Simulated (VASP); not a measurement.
# Electronic density of states of MnSe

MnSe, cubic, space group Fm3̄m (No. 225); a = 5.490 Å. An optB86b-vdW+U calculation with U = 5 eV on Mn d in VASP (9 × 9 × 9 k-points). The cell was relaxed with optB86b-vdW+U. Zero is the top of the valence band.

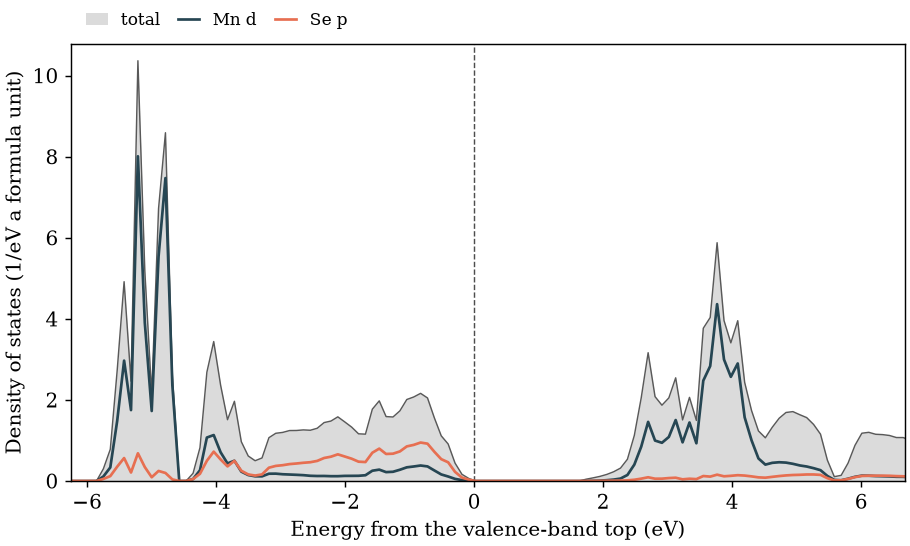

On the mesh of the run the filled and the empty states are 1.67 eV apart. A run along a band path gives 1.53 eV. The filled states reach without a break from zero down to about −4.4 eV and hold 6 electrons a formula unit; taken together they are a mix of Se p (35 %) and Mn d (20 %). The next group, from −5.7 to −4.7 eV, holds 5 electrons: mostly Mn d (about 75 %). The run's other 8 electrons a formula unit lie deeper. In the first eV above the gap the states are mainly Mn d (about 35 %). How well optB86b-vdW+U does for the gap depends on U; it often stays below the measured one. The moments, up to 4.6 μB an atom, cancel, and both spins have the same total. The cell that ran holds 4 atoms. Shares are parts of the total, and like the curves by orbital they count only what lies inside spheres round the atoms. The run leaves out spin–orbit coupling, which splits some of these states by up to a few tenths of an eV.

The run (VASP, SCF and DOS, optB86b-vdW+U, spin-polarised, MnSe, 4 atoms, k-mesh 9×9×9, cutoff 400 eV) took 2.6 min on 4 MPI ranks of AMD EPYC 7R43 (Zen 3), shared host.
